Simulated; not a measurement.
**CdPS3 (C2/m): G0W0 under other settings**

A base run on CdPS3 (C2/m), then changed inputs.

Program: an electronic-structure code. Level of theory: G0W0 on LDA, plane waves, PAW; PAW set soft_1. Results are calculated unless marked as measured.

## 1. The structure

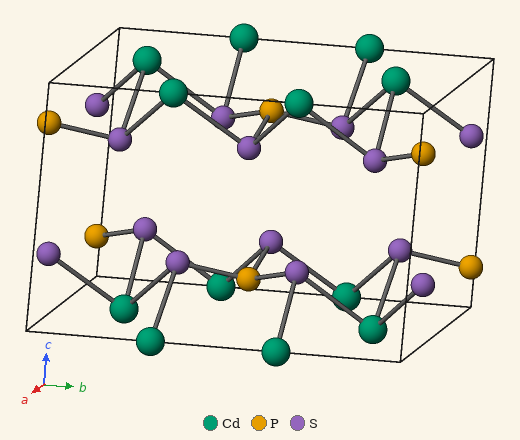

The starting structure, seen slightly off an axis (cadmium teal, phosphorus orange, sulfur purple). This picture shows the conventional cell, with its axes. Some periodic images of atoms are drawn too.

The structure was relaxed with LDA. The runs that relaxed it are not among those shown.

## 2. The base run: 2×2×2 mesh, 402 empty bands, screening to 90 eV, PAW set soft_1 files

Now the one-shot GW correction: screening in the RPA, then the self-energy of the levels asked for. This step takes PAW set soft_1 files.

input.yaml

```yaml
crystal:
  lattice:
    - [3.0560551965, -5.2941096503, -0.0068003025]
    - [3.0560551965, 5.2941096503, -0.0068003025]
    - [-1.9866538658, 0.0, 6.4138179339]
  atoms:
    - { symbol: Cd, position: [0.3322660722, 0.6677339278, 0.0] }
    - { symbol: Cd, position: [0.6677339278, 0.3322660722, 0.0] }
    - { symbol: P, position: [0.0566823479, 0.0566823479, 0.1739263278] }
    - { symbol: P, position: [0.9433176521, 0.9433176521, 0.8260736722] }
    - { symbol: S, position: [0.4036490254, 0.085201799, 0.2628025565] }
    - { symbol: S, position: [0.914798201, 0.5963509746, 0.7371974435] }
    - { symbol: S, position: [0.234917457, 0.234917457, 0.7408559568] }
    - { symbol: S, position: [0.765082543, 0.765082543, 0.2591440432] }
    - { symbol: S, position: [0.5963509746, 0.914798201, 0.7371974435] }
    - { symbol: S, position: [0.085201799, 0.4036490254, 0.2628025565] }
kpoints:
  mp_grid: { grid: [2, 2, 2] }
hamiltonian:
  xc: lda
  pseudopotentials: { kind: paw, paw: { folder: soft_1 }, xc_functional: pbe }
scf:
  occupations: { method: fixed }
gw:
  n_empty_bands: 402
  ecut_chi: 90
  qp_bands: [v3, c3]
  qp_kpoints: band_edges
  screening: { model: contour_deformation }
```

On the command line:

```
dft run input.yaml --threads 24 --pin off --max-ram 82944MiB --backend cuda --events-out ev --progress --plain --runs-dir out --devices 1 --max-vram 78GiB
```

Numbers of over 12 decimals in the logs are rounded to 6 here.

What it wrote:

```text
GPUs: using 1 of 1 available (devices: 1).
Engine: dft, aarch64-unknown-linux-gnu
Pseudopotentials: kind: paw
Pseudopotential: Cd, paw, valence charge 20, recommended cutoff 420 eV (normal), soft_1/Cd.paw
Pseudopotential: P, paw, valence charge 5, recommended cutoff 420 eV (normal), soft_1/P.paw
Pseudopotential: S, paw, valence charge 6, recommended cutoff 420 eV (normal), soft_1/S.paw
Functional definition: SPW92
  exchange = slater_x
  correlation = pw_c
[...]
Crystal: 10 atoms, lattice volume = 207.396 Å³
Basis set: ecut = 420 eV, 4025 PW (Γ)
Bands: 53, of which v1, the nominal top of the filled ones, is band 43 counted from 1 (42 counted from 0)
Symmetry: 4 space group operations
Space group: C2/m (ITA 12), of the structure as read, at distance tolerance 5.9e-5 Å
k-points: 6 of 8
Non-local potential: Cd, projectors of the file, l = 0: 3, l = 1: 2, l = 2: 2, l = 3: 1
Non-local potential: P, projectors of the file, l = 0: 2, l = 1: 2, l = 2: 1
Non-local potential: S, projectors of the file, l = 0: 2, l = 1: 2, l = 2: 1
PAW form: soft (Blöchl's): semilocal exchange-correlation on the pseudo side does not see the compensation charge
PAW frozen core: Cd, regenerated for the run's functional, and the local potential with it (the file was generated under x = pbe(κ = 0.804, μ = 0.219515), c = pbe(β = 0.066725))
PAW frozen core: P, regenerated for the run's functional, and the local potential with it (the file was generated under x = pbe(κ = 0.804, μ = 0.219515), c = pbe(β = 0.066725))
PAW frozen core: S, regenerated for the run's functional, and the local potential with it (the file was generated under x = pbe(κ = 0.804, μ = 0.219515), c = pbe(β = 0.066725))
PAW one-centre angular grid: Cd, 590 points (default); XC on 64 Gauss nodes
PAW one-centre angular grid: P, 110 points (default); XC on 64 Gauss nodes
PAW one-centre angular grid: S, 110 points (default); XC on 64 Gauss nodes
Initial density: superposition of atomic densities (chi_scale 0.1, normalization cell, long waves kept (reshape's long-wave potential 0.20 eV rms))
Initial wavefunctions: pseudopotential atomic-orbital guess
[...]
Functional: x = slater, c = lda
SCF iter   1: F=—  HF=-22911.200153 eV  |F-HF|=—  |Δ(HF+E_count)|=         —  Δρ=4.83e-2  dr2=7.35e0  ethr=3.10e-3  ⟨swp⟩=6.3  Hψ=1429  notcnv=0  defer=41
preconditioner: auto → Resta (q_TF=auto, 2.356 Å⁻¹)  ε∞=4.8  [insulator: Δε(μ)=1.701 eV  Ē_g=11.138 eV  n_scr=42 (ndim 8)  ℏωp=21.6 eV  f_vac=0.014  ε∞_Penn≈4.8]
SCF iter   2: F=—  HF=-22909.263320 eV  |F-HF|=—  |Δ(HF+E_count)|=    1.94e0  Δρ=2.06e-2  dr2=1.06e0  ethr=3.10e-3  ⟨swp⟩=3.0  Hψ=809  notcnv=0  defer=44
[...]
NSCF: frozen V_eff on 6 k-points
G₀W₀ screening: q 1/6
[... further progress lines ...]
[...]
NSCF: frozen V_eff on 1 k-points
[...]
NSCF: frozen V_eff on 1 k-points
[...]
NSCF: frozen V_eff on 1 k-points
SCF converged after 9 iterations
Free energy (F): -22908.940130 eV
Harris-Foulkes:  -22908.940130 eV  (|F-HF|=4.44e-8)
Internal energy: -22908.940130 eV  (E = F + TS)
E sigma→0 (E₀):  -22908.940130 eV
Fermi energy:    6.676859 eV
--- Per-component energies (eV) ---
  E_band       = -1031.327332
  E_kinetic    = 1664.511500
  E_local      = -10375.655289  (includes V_loc(G=0)·N_el)
  E_nonlocal   = 536.056325
  E_hartree    = 4677.619412
  E_xc         = -986.981194
  E_vxc        = -1015.136466  (∫ρ·V_xc dr)
  E_paw        = -12446.844017  (= ΣΔE_a)
  E_vpaw       = -1196.327818  (= ΣTr[D̂ρ^β])
  E_aug_tail   = 0.000545  (compensation charges beyond the density's cutoff)
  E_ewald      = -5980.334439
  E_core_change = 2.687028  (= ΣΔE_core)
  E_smearing   = -0.000000  (= −TS)
  E_closure    = -0.000000  (closes the sum)
  Σ components = -22908.940130   (vs F -22908.940130, Δ=0.00e0)
--- Band table (eV; the first three rows and the last of 6) ---
  k-point 0: bands = [... 39 lower, 5.5024, 5.6150, 6.1327, 6.1926, 8.4402, 9.7686, 9.9483, 10.1801, ... 6 higher]
  k-point 1: bands = [... 39 lower, 5.4383, 5.5365, 6.2592, 6.2621, 9.0725, 9.4500, 10.0924, 10.2945, ... 6 higher]
  k-point 2: bands = [... 39 lower, 5.5380, 5.6626, 5.9385, 6.4284, 9.4357, 9.5604, 9.9260, 10.0037, ... 6 higher]
  k-point 5: bands = [... 39 lower, 5.2059, 5.7887, 6.1095, 6.3146, 9.5443, 9.6699, 10.0301, 10.1467, ... 6 higher]
--- G₀W₀: contour deformation, 7 samples at zero and on the imaginary axis and 1 off it, 8 q-points, 402 empty bands' worth ---
  eigenvalues of the whole cell's RPA ε∞ on this k-mesh (on a slab, of 1 + 4πα/V) = 5.3946, 8.6003, 8.6366; static W/v taken at q = 0 is 0.130003
  gw.qp_kpoints: band_edges: 6 of 6 stored k-points solved, in 1 pass; an edge of the gap read off the rows below is read off those points alone
    ik  band        ε_KS         Σx   Σc(E_QP)       V_xc       Z   E_QP_lin       E_QP  E_QP is
     0    41      5.6150   -18.6324     2.5042   -15.7137  0.7464     5.1975     5.2005  root
     0    42      6.1327   -19.4992     2.3857   -16.7312  0.7525     5.7482     5.7505  root
     0    43      6.1926   -19.5984     2.3686   -16.8534  0.7527     5.8140     5.8162  root
     0    44      8.4402    -9.9410    -4.2591   -15.0045  0.7826     9.2530     9.2446  root
     0    45      9.7686    -9.6614    -4.5683   -15.1086  0.7654    10.6611    10.6474  root
     0    46      9.9483    -8.1667    -4.3896   -13.3043  0.7726    10.7054    10.6964  root
     1    41      5.5365   -18.7344     2.5770   -15.7258  0.7450     5.1015     5.1050  root
     1    42      6.2592   -19.5713     2.3239   -16.8811  0.7540     5.8909     5.8929  root
[...]
5    43      6.3146   -19.4705     2.5000   -16.5443  0.7508     5.8854     5.8884  root
     5    44      9.5443    -9.4082    -4.3800   -14.6307  0.7815    10.3972    10.3868  root
     5    45      9.6699    -9.6979    -4.3287   -14.8552  0.7653    10.5099    10.4984  root
     5    46     10.0301    -9.7907    -4.4099   -15.0251  0.7610    10.8668    10.8546  root
```

Elapsed: 3.4 s, on 1 × NVIDIA GB200 (shared by 2 runs) with 24 threads of Arm Neoverse V2, shared host; peak memory 1.5 GiB.

This step gave:

```
bands summed                                 : 445
RPA ε∞ on this mesh (eigenvalues)            : 5.395, 8.600, 8.637
plane waves in the screening matrix          : 409
q-points in the mesh                         : 8
G0W0 gap on the mesh                         : 2.957 eV
k of the valence top                         : -0.5, -0.5, 0
k of the conduction bottom                   : 0, 0, 0
starting gap on the mesh                     : 1.763 eV
Z at the valence top                         : 0.7536
Z at the conduction bottom                   : 0.7826
least direct G0W0 gap on the computed points : 3.428 eV
```

The gap on the mesh goes from 1.76 eV to 2.96 eV, a correction of +1.19 eV. Between the two edge states, bare exchange in place of the xc potential would open the gap by 7.83 eV, and correlation takes back 6.64 eV.

## 3. Variant: accuracy level

input.yaml: that of step 2 with these lines changed.

```diff
@@ -24,4 +24,4 @@
 gw:
-  n_empty_bands: 402
-  ecut_chi: 90
+  n_empty_bands: 470
+  ecut_chi: 100
   qp_bands: [v3, c3]
@@ -29 +29,2 @@
   screening: { model: contour_deformation }
+accuracy: low
```

What it wrote:

```text
settings of this run that can trade accuracy for cost: accuracy: low. Do not mix this run's numbers with those of runs without the same settings; the input reference describes each key
GPUs: using 1 of 1 available (devices: 1).
[...]
Crystal: 10 atoms, lattice volume = 207.396 Å³
Basis set: ecut = 420 eV, 4025 PW (Γ)
Bands: 53, of which v1, the nominal top of the filled ones, is band 43 counted from 1 (42 counted from 0)
[... 1 set-up line as in the run before ...]
[...]
k-points: 6 of 8
[...]
SCF iter   1: F=—  HF=-22911.200153 eV  |F-HF|=—  |Δ(HF+E_count)|=         —  Δρ=4.83e-2  dr2=7.35e0  ethr=3.10e-3  ⟨swp⟩=6.3  Hψ=1429  notcnv=0  defer=41
[...]
SCF iter   9: F=-22908.940130 eV  HF=-22908.940130 eV  |F-HF|=4.44e-8  |Δ(HF+E_count)|=   1.91e-7  Δρ=4.36e-6  dr2=7.16e-8  ethr=1.16e-10  ⟨swp⟩=15.3  Hψ=1681  notcnv=0
SCF 1 converged in 9 iterations: F = -22908.940130 eV  dr2 = 7.16e-8
[...]
NSCF: frozen V_eff on 6 k-points
[...]
G₀W₀ screening: q 1/6
[... further progress lines ...]
[...]
SCF converged after 9 iterations
Free energy (F): -22908.940130 eV
[...]
Internal energy: -22908.940130 eV  (E = F + TS)
E sigma→0 (E₀):  -22908.940130 eV
Fermi energy:    6.676859 eV
[...]
--- Band table (eV; the first three rows and the last of 6) ---
  k-point 0: bands = [... 39 lower, 5.5024, 5.6150, 6.1327, 6.1926, 8.4402, 9.7686, 9.9483, 10.1801, ... 6 higher]
  k-point 1: bands = [... 39 lower, 5.4383, 5.5365, 6.2592, 6.2621, 9.0725, 9.4500, 10.0924, 10.2945, ... 6 higher]
  k-point 2: bands = [... 39 lower, 5.5380, 5.6626, 5.9385, 6.4284, 9.4357, 9.5604, 9.9260, 10.0037, ... 6 higher]
  k-point 5: bands = [... 39 lower, 5.2059, 5.7887, 6.1095, 6.3146, 9.5443, 9.6699, 10.0301, 10.1467, ... 6 higher]
[...]
0    41      5.6150   -18.6324     2.4525   -15.7137  0.7456     5.1449     5.1489  root
     0    42      6.1327   -19.4992     2.3335   -16.7312  0.7518     5.6952     5.6983  root
     0    43      6.1926   -19.5984     2.3154   -16.8534  0.7520     5.7601     5.7631  root
     0    44      8.4402    -9.9410    -4.3062   -15.0045  0.7820     9.2050     9.1975  root
     0    45      9.7686    -9.6614    -4.6158   -15.1086  0.7647    10.6120    10.5998  root
     0    46      9.9483    -8.1667    -4.4305   -13.3043  0.7721    10.6636    10.6555  root
     1    41      5.5365   -18.7344     2.5271   -15.7258  0.7442     5.0506     5.0550  root
     1    42      6.2592   -19.5713     2.2706   -16.8811  0.7533     5.8368     5.8396  root
[...]
5    43      6.3146   -19.4705     2.4485   -16.5443  0.7501     5.8331     5.8369  root
     5    44      9.5443    -9.4082    -4.4255   -14.6307  0.7810    10.3506    10.3413  root
     5    45      9.6699    -9.6979    -4.3752   -14.8552  0.7646    10.4621    10.4518  root
     5    46     10.0301    -9.7907    -4.4562   -15.0251  0.7605    10.8192    10.8083  root
```

Elapsed: 3.9 s, on 1 × NVIDIA GB200 (shared by 2 runs) with 24 threads; peak memory 1.6 GiB.

The G0W0 gap on the mesh is 2.964 eV.

Against the base:

| setting | base | variant |
| --- | --- | --- |
| empty bands | 402 | 470 |
| screening cutoff (eV) | 90 | 100 |
| accuracy | - | low |

| quantity | variant | base |
| --- | --- | --- |
| starting gap on the mesh | 1.763 | 1.763 |
| G0W0 gap on the mesh | 2.964 | 2.957 |
| least direct G0W0 gap on the computed points | 3.434 | 3.428 |
| Z at the valence top | 0.753 | 0.754 |
| Z at the conduction bottom | 0.782 | 0.783 |

## 4. Variant: norm-conserving files, smooth pair densities

This step: G0W0 on LDA, plane waves, norm-conserving pseudopotentials.

input.yaml: that of step 3 with these lines changed.

```diff
@@ -20,3 +20,3 @@
   xc: lda
-  pseudopotentials: { kind: paw, paw: { folder: soft_1 }, xc_functional: pbe }
+  pseudopotentials: { kind: nc }
 scf:
@@ -24,4 +24,4 @@
 gw:
-  n_empty_bands: 470
-  ecut_chi: 100
+  n_empty_bands: 336
+  ecut_chi: 80
   qp_bands: [v3, c3]
@@ -29,2 +29,2 @@
   screening: { model: contour_deformation }
-accuracy: low
+  pair_densities: pseudo
```

What it wrote:

```text
GPUs: using 1 of 1 available (devices: 1).
[...]
Crystal: 10 atoms, lattice volume = 207.396 Å³
Basis set: ecut = 1387.780699 eV, 24371 PW (Γ)
Bands: 53, of which v1, the nominal top of the filled ones, is band 43 counted from 1 (42 counted from 0)
[... 1 set-up line as in the run before ...]
[...]
k-points: 6 of 8
[...]
SCF iter   1: F=—  HF=-11729.983584 eV  |F-HF|=—  |Δ(HF+E_count)|=         —  Δρ=5.65e-2  dr2=8.36e0  ethr=3.10e-3  ⟨swp⟩=6.0  Hψ=1312  notcnv=0  defer=37
[...]
SCF iter   9: F=-11727.465834 eV  HF=-11727.465834 eV  |F-HF|=3.60e-10  |Δ(HF+E_count)|=   3.38e-8  Δρ=1.54e-6  dr2=5.51e-9  ethr=1.16e-10  ⟨swp⟩=15.0  Hψ=1775  notcnv=0
SCF 1 converged in 9 iterations: F = -11727.465834 eV  dr2 = 5.51e-9
[...]
G₀W₀ screening: q 1/6
[... further progress lines ...]
[...]
SCF converged after 9 iterations
Free energy (F): -11727.465834 eV
[...]
Internal energy: -11727.465834 eV  (E = F + TS)
E sigma→0 (E₀):  -11727.465834 eV
Fermi energy:    6.725351 eV
[...]
--- Band table (eV; the first three rows and the last of 6) ---
  k-point 0: bands = [... 39 lower, 5.5461, 5.6599, 6.1788, 6.2388, 8.4881, 9.8174, 9.9972, 10.2279, ... 6 higher]
  k-point 1: bands = [... 39 lower, 5.4822, 5.5822, 6.3052, 6.3080, 9.1213, 9.4985, 10.1415, 10.3431, ... 6 higher]
  k-point 2: bands = [... 39 lower, 5.5847, 5.7109, 5.9836, 6.4767, 9.4818, 9.6041, 9.9730, 10.0486, ... 6 higher]
  k-point 5: bands = [... 39 lower, 5.2533, 5.8368, 6.1533, 6.3630, 9.5907, 9.7140, 10.0755, 10.1956, ... 6 higher]
[...]
0    41      5.6599   -16.6619     2.6483   -13.3430  0.7460     4.9808     4.9892  root
     0    42      6.1788   -17.2666     2.5353   -14.0717  0.7524     5.5119     5.5192  root
     0    43      6.2388   -17.3374     2.5186   -14.1607  0.7526     5.5736     5.5807  root
     0    44      8.4881    -7.7417    -4.1680   -12.5617  0.7824     9.1454     9.1401  root
     0    45      9.8174    -7.1445    -4.4580   -12.1989  0.7649    10.4197    10.4138  root
     0    46      9.9972    -6.7017    -4.2822   -11.5193  0.7723    10.5372    10.5327  root
     1    41      5.5822   -16.7728     2.7174   -13.3759  0.7447     4.8938     4.9028  root
     1    42      6.3052   -17.3012     2.4745   -14.1769  0.7539     5.6487     5.6555  root
[...]
5    43      6.3630   -17.2175     2.6427   -13.8758  0.7507     5.6557     5.6640  root
     5    44      9.5907    -7.8804    -4.2712   -12.8764  0.7814    10.3229    10.3154  root
     5    45      9.7140    -7.3539    -4.2135   -12.1095  0.7649    10.2607    10.2561  root
     5    46     10.0755    -7.5956    -4.2831   -12.4129  0.7606    10.6146    10.6098  root
```

Run time: 5.7 s. Hardware: 1 × NVIDIA GB200 (shared by 2 runs) with 24 threads; peak memory 2.7 GiB; 14 s of CPU time.

The G0W0 gap on the mesh is 3.099 eV.

Against the base:

| setting | base | variant |
| --- | --- | --- |
| files | PAW set soft_1 | norm-conserving |
| empty bands | 402 | 336 |
| screening cutoff (eV) | 90 | 80 |
| pair densities | - | pseudo |

| quantity | variant | base |
| --- | --- | --- |
| starting gap on the mesh | 1.763 | 1.763 |
| G0W0 gap on the mesh | 3.099 | 2.957 |
| least direct G0W0 gap on the computed points | 3.559 | 3.428 |
| Z at the valence top | 0.753 | 0.754 |
| Z at the conduction bottom | 0.782 | 0.783 |

## 5. What came out

```
base                                         : 2.96 eV, 3.4 s
accuracy level                               : 2.96 eV, 3.9 s
norm-conserving files, smooth pair densities : 3.10 eV, 5.7 s
```

Accuracy level: the gap moves by +0.01 eV. The variant differs from the base in empty bands, screening cutoff and accuracy together, so the change can't be laid to one of them. Norm-conserving files, smooth pair densities: the gap moves by +0.14 eV (the plane-wave cutoff goes from 420 to 1387.78 eV). The variant differs from the base in files, empty bands, screening cutoff and pair densities together, so the change can't be laid to one of them. All runs here use a coarse mesh and modest cutoffs; they test settings and are not final values. The 2×2×2 mesh is coarse for this cell (its supercell is 12 Å along the shortest edge). The RPA ε∞ on it, from the LDA start, is 5.39, 8.60 and 8.64; such meshes misread the long-range screening, most where the gap is narrow. The many-body steps are scalar-relativistic: spin-orbit coupling is not in them.

[Paths, hosts, dates, memory and timing lines, banners, echoed tables and standing remarks are left out of the program output.]

[Logs are printed without paths, hosts, clocks, repeated set-up lines and the standing remarks that a program may print on its own settings, such as how far it seeks lower states.]

[Runs of the session that timed out or met a known fault of the program may be left out.]

[Cells called generated may have been cut or substituted from an entry of the Crystallography Open Database or the Materials Project.]

[Hosts, paths, dates, database ids (printed as entryN), source tags and the programs' standing remarks are cut or masked in the printed files.]
